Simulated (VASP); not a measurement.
# How the atoms of PdTe₂ vibrate

PdTe₂, trigonal, space group P3̄m1 (No. 164), with a = 4.060 Å and c = 5.161 Å. The arrows show how the atoms move in two of the vibrations at the zone centre; half a period later all arrows turn round. Modes computed with r²SCAN+rVV10 in VASP, at the computed lattice constants.

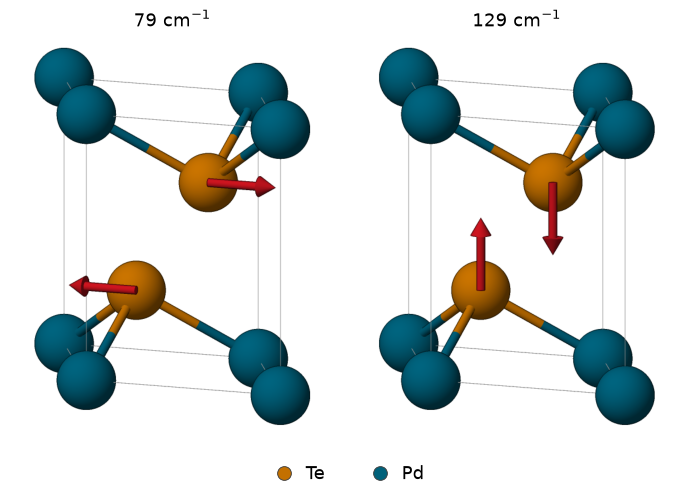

The mode at 79 cm⁻¹ is twofold, so the motion can also point elsewhere; in it only Te atoms move. The mode at 129 cm⁻¹: only Te atoms move.

Cost of the run (VASP, finite displacements, r2SCAN+rVV10, Te2Pd, 3 atoms, k-mesh 9×9×8, cutoff 450 eV): 14 min of wall time on 4 MPI ranks of Intel Xeon 6975P-C (Granite Rapids), shared host.
